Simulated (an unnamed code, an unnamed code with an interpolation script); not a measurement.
## G0W0 band structure of CsPbF3 (R3c)

Aim: the G0W0 bands of CsPbF3 (R3c) along the symmetry lines, with the gap off the mesh.

Calculated with the unnamed code; LDA, Wannier functions and G0W0, plane waves, PAW.

## (1) The structure

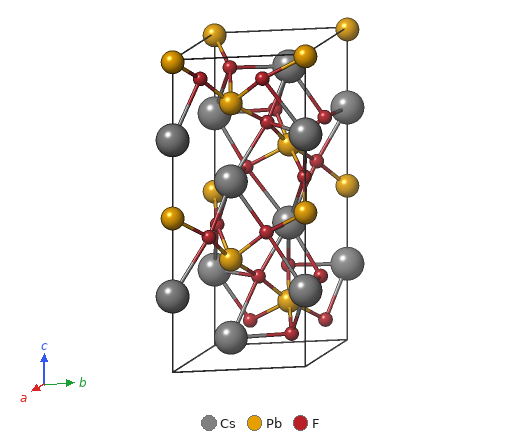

Start, viewed slightly off an axis; caesium grey, lead orange, fluorine red. This picture shows the conventional cell, with its axes. Bonds to atoms that aren't drawn are left out. Some periodic images of atoms are drawn too.

The cell and positions come from the Crystallography Open Database and are kept as given unless a step says otherwise. Spin-orbit coupling is left out unless a step names it.

## (2) LDA bands

The cheap functional maps the bands first; the places of the edges decide which points the dearer methods must see.

This step: DFT, LDA, plane waves, PAW; PAW set soft_1.

File input.yaml:

```yaml
crystal:
  lattice:
    - [3.424965, 1.9774044647, 5.3735]
    - [-3.424965, 1.9774044647, 5.3735]
    - [0.0, -3.9548089294, 5.3735]
  atoms:
    - { symbol: Cs, position: [0.2428, 0.2428, 0.2428] }
    - { symbol: Cs, position: [0.7428, 0.7428, 0.7428] }
    - { symbol: Pb, position: [0.9924, 0.9924, 0.9924] }
    - { symbol: Pb, position: [0.4924, 0.4924, 0.4924] }
    - { symbol: F, position: [0.7819, 0.6854, 0.2827] }
    - { symbol: F, position: [0.2827, 0.7819, 0.6854] }
    - { symbol: F, position: [0.6854, 0.2827, 0.7819] }
    - { symbol: F, position: [0.7827, 0.1854, 0.2819] }
    - { symbol: F, position: [0.1854, 0.2819, 0.7827] }
    - { symbol: F, position: [0.2819, 0.7827, 0.1854] }
kpoints:
  mp_grid: { grid: [4, 4, 4] }
  band_path:
    path:
      - [[0.0, 0.0, 0.0], [0.5, 0.5, 0.5], [0.74305464, 0.25694536, 0.5]]
      - [[0.5, -0.25694536, 0.25694536], [0.5, 0.0, 0.0], [0.0, 0.0, 0.0], [0.37847268, -0.37847268, 0.0]]
      - [[0.62152732, 0.0, 0.37847268], [0.5, 0.0, 0.5], [0.0, 0.0, 0.0]]
    npoints: 10
hamiltonian:
  xc: lda
  pseudopotentials: { kind: paw, paw: { folder: soft_1 }, xc_functional: pbe }
scf:
  occupations: { method: fermi_dirac, width: 0.02 }
  n_extra_bands: 116
output:
  eigenvalues: true
  forces: true
  stress: true
  fatbands: true
  write_density: true
  write_potential: true
  elf: true
  volumetric_format: npy
```

Command:

```bash
> dft run input.yaml --threads 2 --pin off --max-ram 92160MiB --backend cuda --events-out ev --progress --plain --runs-dir out --devices 1 --max-vram 13GiB
```

Numbers of over 12 decimals in the logs are rounded to 6 here.

Output:

```text
scf.n_extra_bands = 116 over 44 filled bands (N_el = 88.0): the run solves 160 bands
GPUs: using 1 of 1 available (devices: 1).
Engine: dft, x86_64-unknown-linux-gnu
Pseudopotentials: kind: paw
Pseudopotential: Cs, paw, valence charge 9, recommended cutoff 420 eV (normal), soft_1/Cs.paw
Pseudopotential: Pb, paw, valence charge 14, recommended cutoff 420 eV (normal), soft_1/Pb.paw
Pseudopotential: F, paw, valence charge 7, recommended cutoff 420 eV (normal), soft_1/F.paw
Functional definition: SPW92
  exchange = slater_x
  correlation = pw_c
device memory: the entry about to start is reckoned to put 4.8 GiB on a device that reports 49.0 GiB free (of which the cap on the GPU budget leaves the run 13.0 GiB)
GPU FFT provider: cuFFT
GPU libraries: cuBLAS 13.8.2, cuFFT 12.4.0, cuSOLVER 12.3.4
Crystal: 10 atoms, lattice volume = 218.353 Å³
Basis set: ecut = 420 eV, 4259 PW (Γ)
Bands: 160, of which v1, the nominal top of the filled ones, is band 44 counted from 1 (43 counted from 0)
Symmetry: 6 space group operations
Space group: R3c (ITA 161), of the structure as read, at distance tolerance 6.0e-5 Å
k-points: 13 of 64 (time reversal used)
Non-local potential: Cs, projectors of the file, l = 0: 3, l = 1: 2, l = 2: 2, l = 3: 2
Non-local potential: Pb, projectors of the file, l = 0: 2, l = 1: 2, l = 2: 2, l = 3: 1
Non-local potential: F, projectors of the file, l = 0: 2, l = 1: 2, l = 2: 1
PAW form: soft (Blöchl's): semilocal exchange-correlation on the pseudo side does not see the compensation charge
PAW frozen core: Cs, regenerated for the run's functional, and the local potential with it (the file was generated under x = pbe(κ = 0.804, μ = 0.219515), c = pbe(β = 0.066725))
PAW frozen core: Pb, regenerated for the run's functional, and the local potential with it (the file was generated under x = pbe(κ = 0.804, μ = 0.219515), c = pbe(β = 0.066725))
PAW frozen core: F, regenerated for the run's functional, and the local potential with it (the file was generated under x = pbe(κ = 0.804, μ = 0.219515), c = pbe(β = 0.066725))
PAW one-centre angular grid: Cs, 194 points (default); XC on 64 Gauss nodes
PAW one-centre angular grid: Pb, 590 points (default); XC on 64 Gauss nodes
PAW one-centre angular grid: F, 110 points (default); XC on 64 Gauss nodes
Initial density: superposition of atomic densities (chi_scale 0.1, normalization cell, long waves kept (reshape's long-wave potential 0.00 eV rms))
Initial wavefunctions: pseudopotential atomic-orbital guess
GPU buffer pool allocated for 91125 grid points (all kernels)
GPU transforms: local potential and band sums: pruned to the plane-wave sphere, on 45×45×45
Functional: x = slater, c = lda
SCF iter   1: F=—  HF=-38997.210228 eV  |F-HF|=—  |Δ(HF+E_count)|=         —  Δρ=1.31e-1  dr2=3.18e1  ethr=3.10e-3  ⟨swp⟩=5.7  Hψ=10256  notcnv=0  defer=1060
preconditioner: auto → Resta (q_TF=auto, 2.345 Å⁻¹)  ε∞=1.7  [insulator: Δε(μ)=1.731 eV  Ē_g=27.804 eV  σ=0.020 eV  W_gap=1.00  n_scr=58 (ndim 8)  ℏωp=23.0 eV  f_vac=0.008  D(μ)=0.00/eV (n_scr^D=0)  ε∞_Penn≈1.7]
SCF iter   2: F=—  HF=-38990.912368 eV  |F-HF|=—  |Δ(HF+E_count)|=    6.30e0  Δρ=5.01e-2  dr2=6.46e0  ethr=3.10e-3  ⟨swp⟩=2.3  Hψ=3029  notcnv=0  defer=1426
SCF iter   3: F=—  HF=-38989.046935 eV  |F-HF|=—  |Δ(HF+E_count)|=    1.87e0  Δρ=8.84e-3  dr2=3.56e-1  ethr=3.10e-3  ⟨swp⟩=2.0  Hψ=2471  notcnv=0  defer=1429
SCF iter   4: F=—  HF=-38988.899447 eV  |F-HF|=—  |Δ(HF+E_count)|=   1.47e-1  Δρ=1.35e-3  dr2=3.74e-3  ethr=4.05e-4  ⟨swp⟩=2.4  Hψ=2153  notcnv=0  defer=1430
SCF iter   5: F=—  HF=-38988.899512 eV  |F-HF|=—  |Δ(HF+E_count)|=   6.49e-5  Δρ=5.78e-4  dr2=1.00e-3  ethr=4.25e-6  ⟨swp⟩=2.2  Hψ=2805  notcnv=0  defer=1427
SCF iter   6: F=—  HF=-38988.899566 eV  |F-HF|=—  |Δ(HF+E_count)|=   5.43e-5  Δρ=7.53e-5  dr2=1.22e-5  ethr=1.14e-6  ⟨swp⟩=2.0  Hψ=1121  notcnv=0  defer=1427
SCF iter   7: F=—  HF=-38988.899544 eV  |F-HF|=—  |Δ(HF+E_count)|=   2.22e-5  Δρ=1.32e-5  dr2=4.07e-7  ethr=1.39e-8  ⟨swp⟩=2.0  Hψ=1121  notcnv=0  defer=1427
SCF iter   8: F=-38988.899544 eV  HF=-38988.899544 eV  |F-HF|=6.61e-9  |Δ(HF+E_count)|=   1.22e-7  Δρ=3.41e-6  dr2=2.58e-8  ethr=1.14e-10  ⟨swp⟩=22.1  Hψ=22415  notcnv=0
SCF 1 converged in 8 iterations: F = -38988.899544 eV  dr2 = 2.58e-8
[...]
device memory: the entry about to start is reckoned to put 4.0 GiB on a device that reports 49.0 GiB free (of which the cap on the GPU budget leaves the run 13.0 GiB)
NSCF: frozen V_eff on 73 k-points
SCF converged after 8 iterations
Free energy (F): -38988.899544 eV
Harris-Foulkes:  -38988.899544 eV  (|F-HF|=6.61e-9)
Internal energy: -38988.899544 eV  (E = F + TS)
E sigma→0 (E₀):  -38988.899544 eV
Fermi energy:    6.470469 eV
--- Per-component energies (eV) ---
  E_band       = -446.560340
  E_kinetic    = 2048.045080
  E_local      = -7049.065046  (includes V_loc(G=0)·N_el)
  E_nonlocal   = 1204.396792
  E_hartree    = 2741.370534
  E_xc         = -1219.968458
  E_vxc        = -1142.305944  (∫ρ·V_xc dr)
  E_paw        = -31113.676114  (= ΣΔE_a)
  E_vpaw       = -990.371595  (= ΣTr[D̂ρ^β])
  E_aug_tail   = 0.004174  (compensation charges beyond the density's cutoff)
  E_ewald      = -5601.071887
  E_core_change = 1.065382  (= ΣΔE_core)
  E_smearing   = -0.000000  (= −TS)
  E_closure    = -0.000000  (closes the sum)
  Σ components = -38988.899544   (vs F -38988.899544, Δ=0.00e0)
--- Forces (eV/Å), atoms counted from 1 ---
  atom   1  Cs    -0.00000000    -0.00000000    -0.12123777
  atom   2  Cs    -0.00000000    -0.00000000    -0.12123777
  atom   3  Pb     0.00000000    -0.00000000     0.07819806
  atom   4  Pb     0.00000000    -0.00000000     0.07819806
  atom   5  F      0.04090495     0.00873574     0.01434417
  atom   6  F     -0.02801785     0.03105685     0.01434417
  atom   7  F     -0.01288710    -0.03979259     0.01434417
  atom   8  F      0.01288710    -0.03979259     0.01434417
  atom   9  F     -0.04090495     0.00873574     0.01434417
  atom  10  F      0.02801785     0.03105685     0.01434417
  max |Σ_I F_I| component: 1.44e-5 eV/Å
--- Stress (GPa, compression-positive) ---
       -2.441017       0.000000      -0.000000
       -0.000000      -2.441017       0.000000
       -0.000000       0.000000      -2.410222
  P = ⅓ Tr σ = -2.4308 GPa (-24.308 kbar)
--- Band table (eV; the first three rows and the last of 13) ---
  k-point 0: bands = [... 40 lower, 1.9969, 1.9969, 2.1792, 4.8503, 8.1045, 8.1045, 8.2226, 9.8985, ... 112 higher]
  k-point 1: bands = [... 40 lower, 1.9792, 1.9864, 2.3895, 4.3552, 8.3785, 8.5485, 9.0097, 9.8319, ... 112 higher]
  k-point 2: bands = [... 40 lower, 1.9874, 1.9874, 3.2568, 3.2568, 9.2947, 9.2947, 9.5140, 9.5140, ... 112 higher]
  k-point 12: bands = [... 40 lower, 1.9031, 1.9031, 3.2479, 3.2479, 9.5896, 9.5896, 9.5936, 9.5936, ... 112 higher]
```

It took 24 s on 1 × NVIDIA H100 80GB HBM3 (shared by 6 runs) with 2 threads of AMD EPYC 7R13 (Zen 3), shared host; peak memory 1.1 GiB.

Numbers from this step:

```
pressure             : -2.431 GPa
filled bands         : 44
gap                  : 3.239 eV
valence top at       : Γ
conduction bottom at : k = (0.038, -0.038, 0.000)
least direct gap     : 3.254 eV
```

The gap is indirect, with the least direct gap 0.015 eV higher.

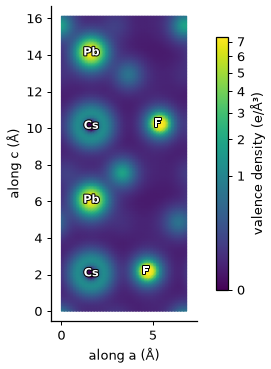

Valence density in the ac plane of the conventional cell at fractional y = 0.000, with atoms of Cs and Pb and F within 0.2 Å of it. It is the smooth field of the valence electrons, not physical close to the nuclei. The map starts off the cell's origin, so that atoms lie inside it. The colour scale is stretched toward low values.

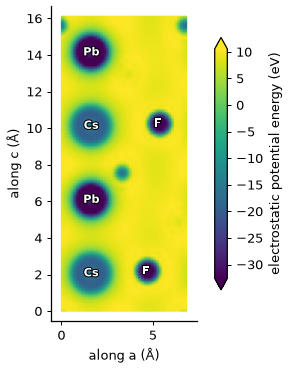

Electrostatic potential energy in the ac plane of the conventional cell at fractional y = 0.000, with atoms of Cs and Pb and F within 0.2 Å of it. With pseudopotentials it is smooth inside the atoms' cores, unlike the true potential. The map starts off the cell's origin, so that atoms lie inside it.

## (3) Wannier functions (Cs:5p F:2p Pb:6s Pb:6p) on 8×8×8

Localised functions give a small Hamiltonian that interpolates between mesh points at no cost.

This step: maximally localised Wannier functions, LDA, plane waves, PAW; PAW set soft_1.

input.yaml, the sections that differ from step 2:

```yaml
kpoints:
  mp_grid: { grid: [4, 4, 4] }
scf:
  occupations: { method: fixed }
  n_extra_bands: 116
output:
  wannier:
    kmesh: [8, 8, 8]
    projections:
      - { species: Cs, l: p, shell: 5 }
      - { species: F, l: p, shell: 2 }
      - { species: Pb, l: s, shell: 6 }
      - { species: Pb, l: p, shell: 6 }
    minimise: true
    write_hr: true
    seedname: w
    conv_tol: 1.0e-06
    max_iter: 20000
    stability_check: false
    disentanglement:
      window: [-3.8, 12.59]
      frozen_window: [-3.8, 9.59]
      conv_tol: 1.0e-08
# crystal, hamiltonian: as in step 2
```

Output:

```text
[...]
GPUs: using 1 of 1 available (devices: 1).
[...]
GPU FFT provider: cuFFT
GPU libraries: cuBLAS 13.8.2, cuFFT 12.4.0, cuSOLVER 12.3.4
Crystal: 10 atoms, lattice volume = 218.353 Å³
Basis set: ecut = 420 eV, 4259 PW (Γ)
Bands: 160, of which v1, the nominal top of the filled ones, is band 44 counted from 1 (43 counted from 0)
Symmetry: 6 space group operations
[...]
k-points: 13 of 64 (time reversal used)
[...]
GPU buffer pool allocated for 91125 grid points (all kernels)
[...]
SCF iter   1: F=—  HF=-38997.210365 eV  |F-HF|=—  |Δ(HF+E_count)|=         —  Δρ=1.31e-1  dr2=3.18e1  ethr=3.10e-3  ⟨swp⟩=4.5  Hψ=7270  notcnv=0  defer=1471
[...]
SCF iter   9: F=-38988.899544 eV  HF=-38988.899544 eV  |F-HF|=1.67e-9  |Δ(HF+E_count)|=   8.73e-8  Δρ=1.25e-6  dr2=2.93e-9  ethr=1.14e-10  ⟨swp⟩=17.5  Hψ=21232  notcnv=0
SCF 1 converged in 9 iterations: F = -38988.899544 eV  dr2 = 2.93e-9
[...]
NSCF: frozen V_eff on 13 k-points
the band table was solved once the SCF had ended and its energy, with any forces and stress, was formed, with the checks that follow a solve (7544 applications of the Hamiltonian). They found nothing against the state; the energy, forces and stress were not computed again (output.eigenvalues in the input reference)
[...]
the Wannier pass solved 67 of the 512 points of its mesh, and has the states at the others by symmetry: states obtained by the crystal's operations at points that were solved too leave a residual of 3.66e-13 eV (read by the count's bands and the next), within 5.56e-6 eV
SCF converged after 9 iterations
Free energy (F): -38988.899544 eV
[...]
Internal energy: -38988.899544 eV  (E = F + TS)
E sigma→0 (E₀):  -38988.899544 eV
Fermi energy:    4.850374 eV
[...]
--- Band table (eV; the first three rows and the last of 13) ---
  k-point 0: bands = [... 40 lower, 1.9969, 1.9969, 2.1792, 4.8504, 8.1045, 8.1045, 8.2226, 9.8984, ... 112 higher]
  k-point 1: bands = [... 40 lower, 1.9792, 1.9864, 2.3896, 4.3552, 8.3785, 8.5485, 9.0097, 9.8319, ... 112 higher]
  k-point 2: bands = [... 40 lower, 1.9875, 1.9875, 3.2569, 3.2569, 9.2947, 9.2947, 9.5139, 9.5139, ... 112 higher]
  k-point 12: bands = [... 40 lower, 1.9031, 1.9031, 3.2479, 3.2479, 9.5896, 9.5896, 9.5936, 9.5936, ... 112 higher]
Wannier search: line search 1 of at most 20000: gauge-dependent spread (as the search counts it) 7.8994047 Å², largest recent change 6.9e-1 Å² against conv_tol 1.0e-6 Å², 0 stops escaped
[...]
```

It took 59 s on 1 × NVIDIA H100 80GB HBM3 (shared by 6 runs) with 2 threads; peak memory 2.6 GiB; 70 s of CPU time.

w.win, one line in 2:

```text
! dft wannier90 interface
! states of the run's bands (counted from 1): 1-57
num_wann  = 32
conv_tol = 1e-6
dis_win_min = -3.8
dis_froz_min = -3.8
dis_num_iter = 10000
guiding_centres = true

Ang
       -3.424964999986969       1.9774044647075233                   5.3735
end unit_cell_cart
begin atoms_frac
Cs                    0.7428                   0.7428                   0.7428
Pb                    0.4924                   0.4924                   0.4924
F                     0.2827                   0.7819                   0.6854
F                     0.7827                   0.1854                   0.2819
F                     0.2819                   0.7827                   0.1854
```

Numbers from this step:

```
gauge-invariant spread     : 48.67 Å²
diagonal spread            : 0.03783 Å²
off-diagonal spread        : 3.589 Å²
total spread               : 52.30 Å²
least projectability       : 0.5060
localisation steps         : 716
disentanglement steps      : 178
r.m.s. interpolation error : 6.77e-4 eV
r.m.s. error near the gap  : 0.001769 eV
```

Near the gap the model misses directly solved bands by 1.8 meV r.m.s. and by 22 meV at most in the window tested. This tests the starting bands, not the corrections carried with them.

Wannier functions, by row:

| function | x (Å) | y (Å) | z (Å) | spread (Å²) | nearest atom | distance (Å) |
| --- | --- | --- | --- | --- | --- | --- |
| 1 | 0 | 0 | 3.899 | 1.479 | Cs1 | 0.015 |
| 2 | 0.003 | -0.003 | 3.918 | 1.46 | Cs1 | 0.006 |
| 3 | -0.003 | 0.003 | 3.918 | 1.46 | Cs1 | 0.006 |
| 4 | 0 | 0 | 11.96 | 1.479 | Cs2 | 0.015 |
| 5 | -0.003 | -0.003 | 11.98 | 1.46 | Cs2 | 0.006 |
| 6 | 0.003 | 0.003 | 11.98 | 1.46 | Cs2 | 0.006 |
| 7 | 0.327 | 1.773 | 9.413 | 0.695 | F5 | 0.015 |
| 8 | 0.35 | 1.779 | 9.4 | 0.625 | F5 | 0.021 |
| 9 | 0.322 | 1.772 | 9.389 | 0.761 | F5 | 0.02 |
| 10 | -1.699 | -0.604 | 9.413 | 0.695 | F6 | 0.015 |
| 11 | -1.7 | -0.603 | 9.388 | 0.734 | F6 | 0.019 |
| 12 | -1.711 | -0.589 | 9.401 | 0.652 | F6 | 0.017 |
| 13 | 1.372 | -1.169 | 9.413 | 0.695 | F7 | 0.015 |
| 14 | 1.37 | -1.173 | 9.396 | 0.721 | F7 | 0.013 |
| 15 | 1.368 | -1.184 | 9.393 | 0.666 | F7 | 0.016 |
| 16 | 2.053 | 0.808 | 6.726 | 0.695 | F8 | 0.015 |
| 17 | 2.055 | 0.804 | 6.709 | 0.721 | F8 | 0.013 |
| 18 | 2.057 | 0.793 | 6.707 | 0.666 | F8 | 0.016 |
| 19 | -0.327 | -2.182 | 6.726 | 0.695 | F9 | 0.015 |
| 20 | -0.35 | -2.176 | 6.713 | 0.625 | F9 | 0.021 |
| 21 | -0.322 | -2.183 | 6.703 | 0.761 | F9 | 0.02 |
| 22 | -1.726 | 1.374 | 6.726 | 0.695 | F10 | 0.015 |
| 23 | -1.725 | 1.374 | 6.701 | 0.734 | F10 | 0.019 |
| 24 | -1.714 | 1.388 | 6.714 | 0.652 | F10 | 0.017 |
| 25 | -0.52 | -0.372 | 15.97 | 3.712 | Pb3 | 0.64 |
| 26 | 0.52 | -0.372 | 7.908 | 3.712 | Pb4 | 0.64 |
| 27 | -0.003 | -0.002 | 15.01 | 4.365 | Pb3 | 0.987 |
| 28 | 0.585 | -0.264 | 15.96 | 3.715 | Pb3 | 0.642 |
| 29 | -0.062 | 0.638 | 15.96 | 3.714 | Pb3 | 0.642 |
| 30 | 0.003 | -0.002 | 6.95 | 4.365 | Pb4 | 0.987 |
| 31 | -0.585 | -0.264 | 7.904 | 3.715 | Pb4 | 0.642 |
| 32 | 0.062 | 0.638 | 7.904 | 3.714 | Pb4 | 0.642 |

Frozen up to 4.74 eV; above it the model need not follow the bands. Electronic bands along the path, in eV, zero at the valence-band top:

| point | band 41 | band 42 | band 43 | band 44 | band 45 | band 46 | band 47 | band 48 |
| --- | --- | --- | --- | --- | --- | --- | --- | --- |
| Γ | -2.85 | -2.85 | -2.67 | 0.00 | 3.25 | 3.25 | 3.37 | 5.44 |
| T | -2.95 | -2.95 | -1.60 | -1.60 | 4.74 | 4.74 | 4.75 | 4.75 |
| H2 | -2.87 | -2.87 | -1.23 | -1.23 | 3.78 | 3.78 | 4.97 | 4.97 |
| jump to H0 | -2.87 | -2.87 | -1.23 | -1.23 | 3.78 | 3.78 | 4.97 | 4.97 |
| L | -2.86 | -2.86 | -1.59 | -1.59 | 4.44 | 4.44 | 4.66 | 4.66 |
| Γ | -2.85 | -2.85 | -2.67 | 0.00 | 3.25 | 3.25 | 3.37 | 5.44 |
| S0 | -2.91 | -2.82 | -1.41 | -1.06 | 3.61 | 4.14 | 4.46 | 5.23 |
| jump to S2 | -2.91 | -2.82 | -1.41 | -1.06 | 3.61 | 4.14 | 4.46 | 5.23 |
| F | -2.92 | -2.79 | -1.56 | -0.67 | 3.47 | 4.10 | 4.16 | 5.62 |
| Γ | -2.85 | -2.85 | -2.67 | 0.00 | 3.25 | 3.25 | 3.37 | 5.44 |

The same for Kohn-Sham, solved directly:

| point | band 41 | band 42 | band 43 | band 44 | band 45 | band 46 | band 47 | band 48 |
| --- | --- | --- | --- | --- | --- | --- | --- | --- |
| Γ | -2.85 | -2.85 | -2.67 | 0.00 | 3.25 | 3.25 | 3.37 | 5.05 |
| T | -2.95 | -2.95 | -1.60 | -1.60 | 4.74 | 4.74 | 4.74 | 4.74 |
| H2 | -2.87 | -2.87 | -1.23 | -1.23 | 3.78 | 3.78 | 4.97 | 4.97 |
| H0 | -2.87 | -2.87 | -1.23 | -1.23 | 3.78 | 3.78 | 4.97 | 4.97 |
| L | -2.86 | -2.86 | -1.59 | -1.59 | 4.44 | 4.44 | 4.66 | 4.66 |
| Γ | -2.85 | -2.85 | -2.67 | 0.00 | 3.25 | 3.25 | 3.37 | 5.05 |
| S0 | -2.92 | -2.82 | -1.41 | -1.06 | 3.61 | 4.14 | 4.46 | 5.23 |
| S2 | -2.92 | -2.82 | -1.41 | -1.06 | 3.61 | 4.14 | 4.46 | 5.23 |
| F | -2.92 | -2.79 | -1.56 | -0.67 | 3.47 | 4.10 | 4.16 | 5.62 |
| Γ | -2.85 | -2.85 | -2.67 | 0.00 | 3.25 | 3.25 | 3.37 | 5.05 |

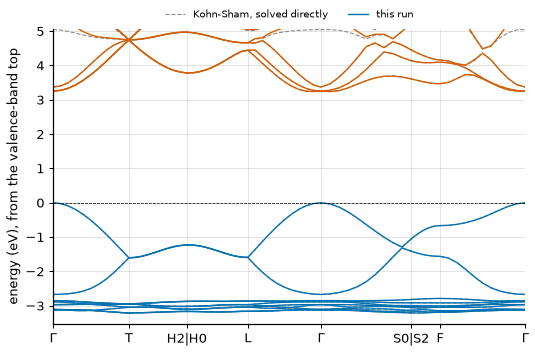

Electronic bands along the path; lines of filled and empty bands in two colours; dashed: Kohn-Sham, solved directly.

[end of part 1 of 2]

[Paths, hosts, dates, memory and timing lines, banners, echoed tables and standing remarks are left out of the program output.]

[Logs are printed without paths, hosts, clocks, repeated set-up lines and the standing remarks that a program may print on its own settings, such as how far it seeks lower states.]

[Runs of the session that timed out or met a known fault of the program may be left out.]

[Hosts, paths, dates, database ids (printed as entryN), source tags and the programs' standing remarks are cut or masked in the printed files.]
